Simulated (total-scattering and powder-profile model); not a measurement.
# Lines and peaks in the powder pattern of EuZn₂P₂

EuZn₂P₂, trigonal, space group P3̄m1 (No. 164), with a = 4.064 Å and c = 6.911 Å (computed by DFT). The scan is simulated, not measured: kinematic lines for Cu Kα₁ and Kα₂ radiation, an instrument's peak width, crystallites of 25 nm and a microstrain of 0.02 %, a background and counting noise; each point is the mean of six steps.

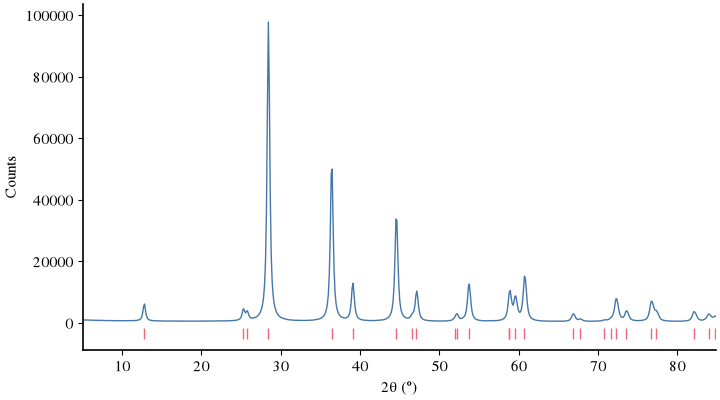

The ticks mark the lines that reach 0.4 % of the strongest. Of the 19 that reach 3 % of the strongest, 17 form maxima of their own and two merge with neighbours. The highest peak, at 28.46°, is (101) with d = 3.136 Å. Kα₂ sets a second peak of half the height beside each line, 0.23° higher for (122) at 76.7°, where a line is 0.46° wide, so that the two merge.
